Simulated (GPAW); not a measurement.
# CsCl with and without local fields

CsCl, cubic, space group Pm3̄m (No. 221); a = 4.123 Å. The response was computed with LDA in GPAW, in the random-phase approximation with local fields, on a mesh of 12 × 12 × 12 k-points, with Lorentzian lines of 0.20 eV full width, widened afterwards by a Gaussian of 0.30 eV to dampen the ripples of the k-mesh.

The dashed curve comes from the same bands and matrix elements, but takes the inner field as uniform.

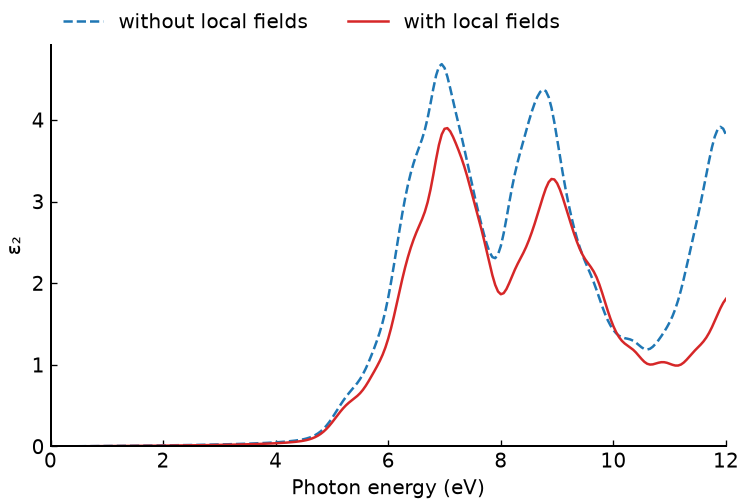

Local fields take the electrons' dielectric constant ε∞ from 3.24 to 2.77, a change of −14.5 %. Over the range shown they shrink the area under ε₂ by 24 %. The tallest peak of ε₂ stays near 7.0 eV while its height goes from 4.68 to 3.90.

Small bumps, above all near the onset, can be left over from the k-mesh. The attraction between electron and hole is left out; with a gap this wide it binds excitons that shape the first part of a measured spectrum. Since LDA tends to underestimate gaps, a measured spectrum probably starts at higher energy, and what the run absorbs below the true gap is an error of the functional.

Measured cost of this study's runs, whether or not they are used above (GPAW, LDA, CsCl, 2 atoms, cutoff 250 eV), all on 1 thread of Intel Xeon Platinum 8488C (Sapphire Rapids), shared host:

| run | k-mesh | local-field cutoff | wall time |
| --- | --- | --- | --- |
| SCF | 6×6×6 | – | 2.4 s |
| states at fixed density | 12×12×12 | – | 41 s |
| dielectric function | 12×12×12 | 60 eV | 8.4 s |

Each time is that of one step. Some steps read the files of earlier runs, which need not all be listed here.
